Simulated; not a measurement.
# How the field shapes the ³⁹K line of KBF₄

KBF₄ (space group Pnma, No. 62). The field gradients at the nuclei come from a PBEsol calculation by the program. ³⁹K has spin 3/2. Drawn is its central transition under fast spinning, to second order in the quadrupolar coupling, with 2.2 ppm of broadening; dotted lines mark the isotropic shift.

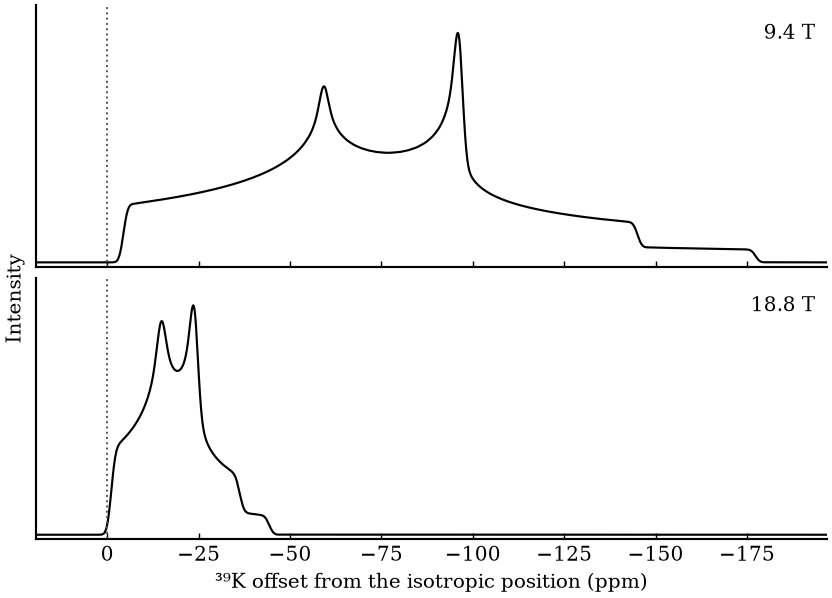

```
site              neighbours  atoms in the computed cell  C_Q (MHz)     η
   K  12 F at 2.73 to 3.32 Å                           4       0.97  0.57
```

One site gives one such line: its steps and horns come from crystallites in all orientations, not from several sites. The second-order effect pulls the line to the right of its isotropic position, the centre of gravity of K by 74.6 ppm at 9.4 T and by 18.6 ppm at 18.8 T. In ppm it falls with the square of the field, so the line also narrows by the same factor, 4.0.

Measured cost: 4 s on 4 threads of Arm Neoverse V1, shared host (SCF and fields at the nuclei, PBEsol, KBF4, 24 atoms, k-mesh 2×3×3, cutoff 420 eV).
